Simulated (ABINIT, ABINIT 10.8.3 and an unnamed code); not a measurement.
# ZnSiAs2 (I-42d): one GW calculation in two programs

Wanted: a cross-check of GW on ZnSiAs2 (I-42d) between programs and kinds of potentials.

Program: ABINIT 10.8.3 and the unnamed code. Level of theory: LDA and many-body steps on it, plane waves. Results are calculated unless marked as measured.

## Step 1: Set-up

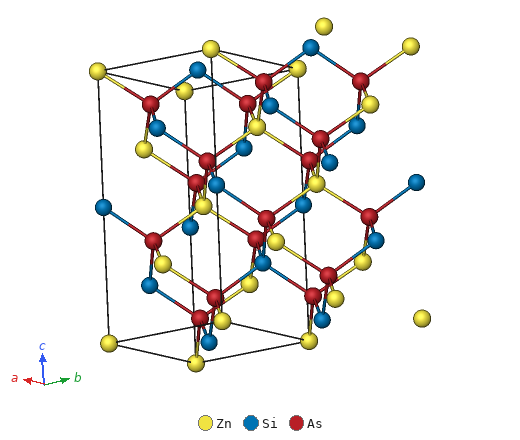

The cell as given, from a free direction (zinc yellow, silicon blue, arsenic red). 1×2×1 cells are drawn. This picture shows the conventional cell, with its axes. Bonds to atoms that aren't drawn are left out. Some periodic images of atoms are drawn too.

The cell and positions are those that the Materials Project relaxed with its own functionals (PBE, PBE+U or r2SCAN), kept fixed.

## Step 2: Empty states on the mesh, 2×2×2 mesh, 383 bands

This step: ABINIT 10.8.3; DFT, LDA, plane waves, norm-conserving pseudopotentials.

The sums over transitions need many empty states on a uniform mesh; this step solves for them.

Input file run.abi:

```
acell 3*1.0 Angstrom
rprim 
  -2.803481440100 2.803481440100 5.469340040600
  2.803481440100 -2.803481440100 5.469340040600
  2.803481440100 2.803481440100 -5.469340040600
ntypat 3
znucl 30 14 33
natom 8
typat 1 1 2 2 3 3 3 3
xred 
  0.000000000000 0.000000000000 0.000000000000
  0.750000000000 0.250000000000 0.500000000000
  0.500000000000 0.500000000000 0.000000000000
  0.250000000000 0.750000000000 0.500000000000
  0.875000000000 0.862208280000 0.487208280000
  0.137791720000 0.625000000000 0.012791720000
  0.612208280000 0.125000000000 0.987208280000
  0.375000000000 0.387791720000 0.512791720000
pp_dirpath "pseudos"
pseudos "Zn.upf, Si.upf, As.upf"
ecut 44
ngkpt 2 2 2
nshiftk 1
shiftk 0 0 0
kptopt 1
chksymbreak 0
iscf -2
irdden 1
istwfk *1
nband 383
nbdbuf 34
tolwfr 1e-09
nstep 60
prtvol 0
indata_prefix "in"
outdata_prefix "out"
tmpdata_prefix "tmp"
```

On the command line:

```bash
OMP_NUM_THREADS=4 mpirun -n 4 abinit run.abi > log
```

Numbers of over 12 decimals in the logs are rounded to 6 here.

Log:

```text
.Version 10.8.3 of ABINIT. v10.8.2 released Aug 2026.

 Symmetries : space group I-4 2 d (#122); Bravais tI (body-center tetrag.)
[... echo of the input left out ...]
== DATASET  1 ==================================================================
-   mpi_nproc: 4, omp_nthreads: 4 (-1 if OMP is not activated)

--- !DatasetInfo
iteration_state: {dtset: 1, }
dimensions: {natom: 8, nkpt: 4, mband: 383, nsppol: 1, nspinor: 1, nspden: 1, mpw: 16202, }
cutoff_energies: {ecut:  44.0, pawecutdg:  -1.0, }
[...]
2.91331    2.91617    2.91837    2.91837    2.93236    2.94939    2.95978    2.97608
   2.97608    2.97853    2.99422    2.99424    2.99517    3.00232    3.00959    3.02545
   3.03234    3.03309    3.04021    3.04179    3.04549    3.04887    3.05250
 prteigrs : prtvol=0 or 1, do not print more k-points.

== END DATASET(S) ==============================================================
================================================================================

 -outvars: echo values of variables after computation  --------
            nband         383
             nkpt           4
          spgroup         122
 [... the other variables as echoed above ...]

 Calculation completed.
```

This step gave:

```
gap                                                           : 0.9334 eV
k of the valence top                                          : 0, 0, 0
k of the conduction bottom                                    : 0, 0, 0
least direct gap                                              : 0.9334 eV
k points computed                                             : 4
lowest point of the top converged band, above the valence top : 71.1553 eV
```

On this mesh the gap is 0.933 eV.

The density comes from a self-consistent run that is not shown.

## Step 3: Screening, 2×2×2 mesh, 183 bands, screening to 114.3 eV

The RPA dielectric matrix is built and inverted for each q.

This step: RPA screening on LDA, plane waves, norm-conserving pseudopotentials.

Edit run.abi of step 2 so:

```diff
@@ -26,10 +26,11 @@
 chksymbreak 0
-iscf -2
-irdden 1
 istwfk *1
-nband 383
-nbdbuf 34
-tolwfr 1e-09
-nstep 60
-prtvol 0
+occopt 1
+irdwfk 1
+optdriver 3
+nband 183
+ecuteps 4.2
+inclvkb 2
+awtr 1
+symchi 1
 indata_prefix "in"
@@ -37 +38,2 @@
 tmpdata_prefix "tmp"
+gwmem 10
```

On the command line:

```bash
OMP_NUM_THREADS=1 mpirun -n 16 abinit run.abi > log
```

Log:

```text
.Version 10.8.3 of ABINIT. v10.8.2 released Aug 2026.

 Symmetries : space group I-4 2 d (#122); Bravais tI (body-center tetrag.)
[... echo of the input left out ...]
== DATASET  1 ==================================================================
-   mpi_nproc: 16, omp_nthreads: 1 (-1 if OMP is not activated)

--- !DatasetInfo
iteration_state: {dtset: 1, }
dimensions: {natom: 8, nkpt: 4, mband: 183, nsppol: 1, nspinor: 1, nspden: 1, mpw: 16202, }
cutoff_energies: {ecut:  44.0, pawecutdg:  -1.0, }
electrons: {nelect:   1.40000000E+02, charge:   0.00000000E+00, occopt:   1.00000000E+00, tsmear:   1.00000000E-02, }

 SCREENING: Calculation of the susceptibility and dielectric matrices

 Based on a program developped by R.W. Godby, V. Olevano, G. Onida, and L. Reining.
 Incorporated in ABINIT by V. Olevano, G.-M. Rignanese, and M. Torrent.
.Using double precision arithmetic ; gwpc =  8

[... cell and pseudopotentials left out ...]
--------------------------------------------------------------------------------

 ==== K-mesh for the wavefunctions ====
 Number of points in the irreducible wedge :     4
[... list of points left out ...]
 Together with  8 symmetry operations and time-reversal symmetry
 yields     8 points in the full Brillouin Zone.

 ==== Q-mesh for the screening function ====
 Number of points in the irreducible wedge :     4
[... list of points left out ...]
 Together with  8 symmetry operations and time-reversal symmetry
 yields     8 points in the full Brillouin Zone.

 setmesh: FFT mesh size selected  =   120x  120x  120
          total number of points  =      1728000

 vcoul_init : cutoff-mode = AUXILIARY_FUNCTION
 q-points for optical limit:   1
     1)      0.000010    0.000020    0.000030

- screening: taking advantage of time-reversal symmetry
- Maximum band index for partially occupied states nbvw = 70
- Remaining bands to be divided among processors   nbcw = 113
- Number of bands treated by each node ~7

 Number of electrons calculated from density =  140.0000; Expected =  140.0000
 average of density, n =  0.120654
 r_s =    1.2554
 omega_plasma =   33.5063 [eV]

 calculating chi0 at frequencies [eV] :
  1    0.000000E+00    0.000000E+00
  2    0.000000E+00    3.350628E+01

--------------------------------------------------------------------------------
  q-point number  1        q = ( 0.000000, 0.000000, 0.000000) [r.l.u.]
--------------------------------------------------------------------------------
[... chi0 elements left out ...]
 For q-point:  0.000010 0.000020 0.000030
  dielectric constant =  42.4985
  dielectric constant without local fields =  45.8656

  Average fulfillment of the sum rule on Im[epsilon] for q-point    1 :     24.06  [%]
[... wings left out ...]
  q-point number  2        q = ( 0.500000, 0.000000, 0.000000) [r.l.u.]
--------------------------------------------------------------------------------
[... chi0 elements left out ...]
  Average fulfillment of the sum rule on Im[epsilon] for q-point    2 :     25.83  [%]

 [... 2 further q-points ...]
```

Numbers from this step:

| Property | Result |
| --- | --- |
| ε∞ with local fields, on this mesh, along the program's q direction | 42.50 |
| the same without local fields | 45.87 |
| plasma frequency | 33.51 eV |
| plane waves in the screening matrix | 461 |

Local fields lower ε∞ by 7 %. On a Γ-centred mesh this coarse the value itself is usually too large, while a short band sum pulls it down.

## Step 4: ABINIT, norm-conserving, Godby-Needs plasmon pole

The self-energy is evaluated for the states that the input lists, and the levels follow from it, in one-shot runs by the linearised quasiparticle equation.

This step: G0W0 on LDA, plane waves, norm-conserving pseudopotentials.

Edit run.abi of step 3 so:

```diff
@@ -29,8 +29,15 @@
 irdwfk 1
-optdriver 3
+optdriver 4
 nband 183
+gwcalctyp 0
+ecutsigx 44
+symsigma 1
+nkptgw 1
+kptgw 
+  0.0000000000 0.0000000000 0.0000000000
+bdgw 
+  68 72
 ecuteps 4.2
-inclvkb 2
-awtr 1
-symchi 1
+irdscr 1
+ppmodel 1
 indata_prefix "in"
@@ -38,2 +45,2 @@
 tmpdata_prefix "tmp"
-gwmem 10
+gwmem 00
```

Log:

```text
.Version 10.8.3 of ABINIT. v10.8.2 released Aug 2026.

 Symmetries : space group I-4 2 d (#122); Bravais tI (body-center tetrag.)
[... echo of the input left out ...]
== DATASET  1 ==================================================================
-   mpi_nproc: 16, omp_nthreads: 1 (-1 if OMP is not activated)

--- !DatasetInfo
iteration_state: {dtset: 1, }
dimensions: {natom: 8, nkpt: 4, mband: 183, nsppol: 1, nspinor: 1, nspden: 1, mpw: 16202, }
cutoff_energies: {ecut:  44.0, pawecutdg:  -1.0, }
electrons: {nelect:   1.40000000E+02, charge:   0.00000000E+00, occopt:   1.00000000E+00, tsmear:   1.00000000E-02, }

 SIGMA: Calculation of the GW corrections

 Based on a program developped by R.W. Godby, V. Olevano, G. Onida, and L. Reining.
 Incorporated in ABINIT by V. Olevano, G.-M. Rignanese, and M. Torrent.
.Using double precision arithmetic ; gwpc =  8

[... cell and pseudopotentials left out ...]
--------------------------------------------------------------------------------

 ==== K-mesh for the wavefunctions ====
 Number of points in the irreducible wedge :     4
[... list of points left out ...]
 Together with  8 symmetry operations and time-reversal symmetry
 yields     8 points in the full Brillouin Zone.

 ==== Q-mesh for screening function ====
 Number of points in the irreducible wedge :     4
[... list of points left out ...]
 Together with  8 symmetry operations and time-reversal symmetry
 yields     8 points in the full Brillouin Zone.

 vcoul_init : cutoff-mode = AUXILIARY_FUNCTION
 q-points for optical limit:   1
     1)      0.000010    0.000020    0.000030
 setmesh: FFT mesh size selected  =   180x  180x  180
          total number of points  =      5832000

 Number of electrons calculated from density =  140.0000; Expected =  140.0000
 average of density, n =  0.120654
 r_s =    1.2554
 omega_plasma =   33.5063 [eV]

 === KS Band Gaps ===
  >>>> For spin  1
   Minimum direct gap =   0.9333 [eV], located at k-point      :   0.0000  0.0000  0.0000
   Fundamental gap    =   0.9333 [eV], Top of valence bands at :   0.0000  0.0000  0.0000
                                       Bottom of conduction at :   0.0000  0.0000  0.0000
 SIGMA fundamental parameters:
 PLASMON POLE MODEL  1
 number of plane-waves for SigmaX                16159
 number of plane-waves for SigmaC and W            461
 number of plane-waves for wavefunctions         16159
 number of bands                                   183
 number of independent spin polarizations            1
 number of spinorial components                      1
 number of k-points in IBZ                           4
 number of q-points in IBZ                           4
 number of symmetry operations                       8
 number of k-points in BZ                            8
 number of q-points in BZ                            8
 number of frequencies for dSigma/dE                 9
 frequency step for dSigma/dE [eV]                0.25
 number of omega for Sigma on real axis              0
 max omega for Sigma on real axis  [eV]           0.00
 zcut for avoiding poles [eV]                     0.10

 EPSILON^-1 parameters (SCR file):
 dimension of the eps^-1 matrix on file            461
 dimension of the eps^-1 matrix used               461
 number of plane-waves for wavefunctions         16159
 number of bands                                   183
 number of q-points in IBZ                           4
 number of frequencies                               2
 number of real frequencies                          1
 number of imag frequencies                          1

 matrix elements of self-energy operator (all in [eV])

 Perturbative Calculation

--- !SelfEnergy_ee
iteration_state: {dtset: 1, }
kpoint     : [   0.000,    0.000,    0.000, ]
spin       : 1
KS_gap     :    0.933
QP_gap     :    1.623
Delta_QP_KS:    0.689
data: !SigmaeeData |
     Band     E0 <VxcDFT>   SigX SigC(E0)      Z dSigC/dE  Sig(E)    E-E0       E
       68   4.998 -14.656 -15.466   1.575   0.801  -0.248 -14.043   0.612   5.610
       69   4.998 -14.656 -15.466   1.575   0.801  -0.248 -14.043   0.612   5.610
       70   5.130 -14.679 -15.537   1.607   0.801  -0.249 -14.080   0.599   5.730
       71   6.064 -14.129  -9.281  -3.243   0.803  -0.246 -12.841   1.289   7.352
       72   6.202 -10.237  -6.163  -3.261   0.812  -0.231  -9.577   0.660   6.862

== END DATASET(S) ==============================================================
================================================================================

 -outvars: echo values of variables after computation  --------
           etotal      0.0000000000E+00
            nband         183
             nkpt           4
          spgroup         122
 [... the other variables as echoed above ...]

 Calculation completed.
```

This step gave:

- G0W0 gap on the points computed: 1.132 eV
- starting gap on the mesh: 0.9334 eV
- k of the valence top: 0, 0, 0
- k of the conduction bottom: 0, 0, 0
- Z at the valence top: 0.801
- Z at the conduction bottom: 0.812
- least direct G0W0 gap on the computed points: 1.132 eV

The gap on the mesh goes from 0.93 eV to 1.13 eV, a correction of +0.20 eV.

## Step 5: unnamed code, norm-conserving, Godby-Needs plasmon pole

This step: unnamed code; G0W0 on LDA, plane waves, norm-conserving pseudopotentials.

Now the one-shot GW correction: screening in the RPA, then the self-energy of the levels asked for.

Input file input.yaml:

```yaml
crystal:
  lattice:
    - [-2.8034814401, 2.8034814401, 5.4693400406]
    - [2.8034814401, -2.8034814401, 5.4693400406]
    - [2.8034814401, 2.8034814401, -5.4693400406]
  atoms:
    - { symbol: Zn, position: [0.0, 0.0, 0.0] }
    - { symbol: Zn, position: [0.75, 0.25, 0.5] }
    - { symbol: Si, position: [0.5, 0.5, 0.0] }
    - { symbol: Si, position: [0.25, 0.75, 0.5] }
    - { symbol: As, position: [0.875, 0.86220828, 0.48720828] }
    - { symbol: As, position: [0.13779172, 0.625, 0.01279172] }
    - { symbol: As, position: [0.61220828, 0.125, 0.98720828] }
    - { symbol: As, position: [0.375, 0.38779172, 0.51279172] }
kpoints:
  mp_grid: { grid: [2, 2, 2] }
hamiltonian:
  xc: lda
  pseudopotentials: { kind: nc, accuracy: stringent }
scf:
  occupations: { method: fixed }
gw:
  n_empty_bands: 113
  ecut_chi: 114.29
  qp_bands: [v2, c2]
  qp_kpoints: [[0.0, 0.0, 0.0]]
  screening: { model: godby_needs }
  pair_densities: pseudo
  plasmon_pole_fit_frequency: 33.5063
basis:
  ecutwfc: 1197.3
```

On the command line:

```bash
dft run input.yaml --threads 16 --pin off --max-ram 29491MiB --backend cpu --events-out ev --progress --plain --runs-dir out
```

Log:

```text
Warning: basis.ecutwfc = 1197.3 eV is below the records' recommended 1360.569312 eV, and the density's cutoff is lower with it unless basis.ecutrho_ratio is high enough to keep the records' density cutoff: compare with a run at a higher cutoff
Engine: dft, aarch64-unknown-linux-gnu
Pseudopotentials: kind: nc
Pseudopotential: Zn, nc, valence charge 20, recommended cutoff 1142.878222 eV (normal), Zn.nc.paw (PseudoDojo's, or run here from an input of PseudoDojo's; its table is named by hamiltonian.pseudopotentials.accuracy)
Pseudopotential: Si, nc, valence charge 4, recommended cutoff 435.38218 eV (normal), Si.nc.paw (PseudoDojo's, or run here from an input of PseudoDojo's; its table is named by hamiltonian.pseudopotentials.accuracy)
Pseudopotential: As, nc, valence charge 23, recommended cutoff 1360.569312 eV (normal), As.nc.paw (PseudoDojo's, or run here from an input of PseudoDojo's; its table is named by hamiltonian.pseudopotentials.accuracy)
Functional definition: SPW92
  exchange = slater_x
  correlation = pw_c
Crystal: 8 atoms, lattice volume = 171.945 Å³
Basis set: ecut = 1197.3 eV, 16159 PW (Γ)
Bands: 84, of which v1, the nominal top of the filled ones, is band 70 counted from 1 (69 counted from 0)
Symmetry: 8 space group operations
Space group: I-42d (ITA 122), of the structure as read, at distance tolerance 5.6e-5 Å
k-points: 4 of 8
Non-local potential: Zn, projectors of the file, l = 0: 2, l = 1: 2, l = 2: 2
Non-local potential: Si, projectors of the file, l = 0: 2, l = 1: 2, l = 2: 2
Non-local potential: As, projectors of the file, l = 0: 2, l = 1: 2, l = 2: 2
Initial density: superposition of atomic densities (chi_scale 0.1, normalization cell, long waves kept (reshape's long-wave potential 0.04 eV rms))
Initial wavefunctions: pseudopotential atomic-orbital guess
Functional: x = slater, c = lda
SCF iter   1: F=—  HF=-45163.998809 eV  |F-HF|=—  |Δ(HF+E_count)|=         —  Δρ=6.54e-2  dr2=5.97e0  ethr=3.10e-3  ⟨swp⟩=5.0  Hψ=1058  notcnv=0  defer=47
preconditioner: auto → Resta (q_TF=auto, 2.636 Å⁻¹)  ε∞=4.3  [insulator: Δε(μ)=0.991 eV  Ē_g=11.254 eV  n_scr=60 (ndim 8)  ℏωp=20.4 eV  f_vac=0.044  ε∞_Penn≈4.3]
SCF iter   2: F=—  HF=-45162.240043 eV  |F-HF|=—  |Δ(HF+E_count)|=    1.76e0  Δρ=2.42e-2  dr2=9.17e-1  ethr=3.10e-3  ⟨swp⟩=2.8  Hψ=489  notcnv=0  defer=45
SCF iter   3: F=—  HF=-45161.992969 eV  |F-HF|=—  |Δ(HF+E_count)|=   2.47e-1  Δρ=8.95e-3  dr2=1.10e-1  ethr=6.55e-4  ⟨swp⟩=2.2  Hψ=485  notcnv=0  defer=48
SCF iter   4: F=—  HF=-45161.968721 eV  |F-HF|=—  |Δ(HF+E_count)|=   2.42e-2  Δρ=2.03e-3  dr2=6.76e-3  ethr=7.84e-5  ⟨swp⟩=2.2  Hψ=395  notcnv=0  defer=48
SCF iter   5: F=—  HF=-45161.968505 eV  |F-HF|=—  |Δ(HF+E_count)|=   2.16e-4  Δρ=5.68e-4  dr2=5.55e-4  ethr=4.83e-6  ⟨swp⟩=2.2  Hψ=465  notcnv=0  defer=48
SCF iter   6: F=—  HF=-45161.968691 eV  |F-HF|=—  |Δ(HF+E_count)|=   1.86e-4  Δρ=1.24e-4  dr2=2.47e-5  ethr=3.96e-7  ⟨swp⟩=2.0  Hψ=365  notcnv=0  defer=48
SCF iter   7: F=—  HF=-45161.968703 eV  |F-HF|=—  |Δ(HF+E_count)|=   1.25e-5  Δρ=1.62e-5  dr2=2.64e-7  ethr=1.76e-8  ⟨swp⟩=2.0  Hψ=413  notcnv=0  defer=41
SCF iter   8: F=-45161.968703 eV  HF=-45161.968703 eV  |F-HF|=2.83e-9  |Δ(HF+E_count)|=   2.73e-7  Δρ=4.06e-6  dr2=1.52e-8  ethr=7.14e-11  ⟨swp⟩=12.2  Hψ=1613  notcnv=0
SCF 1 converged in 8 iterations: F = -45161.968703 eV  dr2 = 1.52e-8
NSCF: frozen V_eff on 4 k-points
G₀W₀ screening: q 1/4
[... further progress lines ...]
NSCF: frozen V_eff on 1 k-points
NSCF: frozen V_eff on 1 k-points
[...]
SCF converged after 8 iterations
Free energy (F): -45161.968703 eV
Harris-Foulkes:  -45161.968703 eV  (|F-HF|=2.83e-9)
Internal energy: -45161.968703 eV  (E = F + TS)
E sigma→0 (E₀):  -45161.968703 eV
Fermi energy:    9.038180 eV
--- Per-component energies (eV) ---
  E_band       = -6457.114679
  E_kinetic    = 19895.997760
  E_local      = -50069.459022  (includes V_loc(G=0)·N_el)
  E_nonlocal   = -10869.524177
  E_hartree    = 19776.459287
  E_xc         = -4660.842604
  E_vxc        = -4967.062219  (∫ρ·V_xc dr)
  E_ewald      = -19234.599948
  E_smearing   = -0.000000  (= −TS)
  E_closure    = 0.000000  (closes the sum)
  Σ components = -45161.968703   (vs F -45161.968703, Δ=0.00e0)
--- Band table (eV) ---
  k-point 0: bands = [... 66 lower, 6.6211, 8.9009, 8.9009, 9.0382, 9.9579, 10.0874, 10.6572, 11.9575, ... 10 higher]
  k-point 1: bands = [... 66 lower, 7.8908, 7.8908, 8.3906, 8.3906, 10.1340, 10.1340, 11.6571, 11.6571, ... 10 higher]
  k-point 2: bands = [... 66 lower, 6.6841, 7.2307, 7.4994, 8.1537, 11.4016, 11.5230, 11.6234, 12.6275, ... 10 higher]
  k-point 3: bands = [... 66 lower, 7.0908, 7.0908, 7.8325, 7.8325, 10.2577, 10.2577, 10.4443, 10.4443, ... 10 higher]
--- G₀W₀: ω_p = 33.5063 eV, 8 q-points, 113 empty bands' worth ---
  eigenvalues of the whole cell's RPA ε∞ on this k-mesh (on a slab, of 1 + 4πα/V) = 42.6218, 42.6218, 56.2643; static W/v taken at q = 0 is 0.021488
  GN-PPA: 452950/1793093 pairs with Re ω̃² < 0 across q-mesh
  bands read: the sum over 183 bands ends inside a degenerate multiplet in 2 slots, whose members it reads at an even weight; the widest, k=1: bands 183 to 184 (counted from 1) at 1/2 each
    ik  band        ε_KS         Σx   Σc(E_QP)       V_xc       Z   E_QP_lin       E_QP  E_QP is
     0    69      8.9009   -16.3147     1.9155   -14.6376  0.7865     9.1390     9.1393  root
     0    70      9.0382   -16.3821     1.9474   -14.6579  0.7864     9.2612     9.2615  root
     0    71      9.9579    -9.3011    -3.9066   -14.1364  0.7874    10.8926    10.8866  root
     0    72     10.0874    -6.1823    -3.7428   -10.2432  0.7974    10.4063    10.4056  root
```

Wall time 12 s (16 threads); peak memory 2 GiB.

In the SCF lines HF is the Harris–Foulkes energy and dr2 the Hartree energy of the density residual, in eV; the loop may stop once dr2 is under the threshold and the program's other checks hold. Hψ counts applications of the Hamiltonian.

This step gave:

- G0W0 gap on the points computed: 1.144 eV
- starting gap on the mesh: 0.9197 eV
- Z at the valence top: 0.7864
- Z at the conduction bottom: 0.7974
- k of the valence top: 0, 0, 0
- k of the conduction bottom: 0, 0, 0
- gap by the linearised equation: 1.145 eV

Against G0W0 in ABINIT (2×2×2 mesh, 183 bands, screening to 114.3 eV, Godby-Needs plasmon pole), the gap moves by +0.012 eV.

(Part 1 of 2 ends here.)

[Paths, hosts, dates, memory and timing lines, banners, echoed tables and standing remarks are left out of the program output.]

[Logs are printed without paths, hosts, clocks, repeated set-up lines and the standing remarks that a program may print on its own settings, such as how far it seeks lower states.]

[Runs of the session that timed out or met a known fault of the program may be left out.]

[Hosts, paths, dates, database ids (printed as entryN), source tags and the programs' standing remarks are cut or masked in the printed files.]

[G0W0 gaps are taken among the corrected bands and points alone; a level outside them can change the order at an edge.]

[Where the unnamed code stands beside ABINIT at settings called matched, ABINIT's density can come from a denser mesh and the files from another edition; pairs whose starting gaps differed by over 0.03 eV were left out, so agreement reads better than it is.]
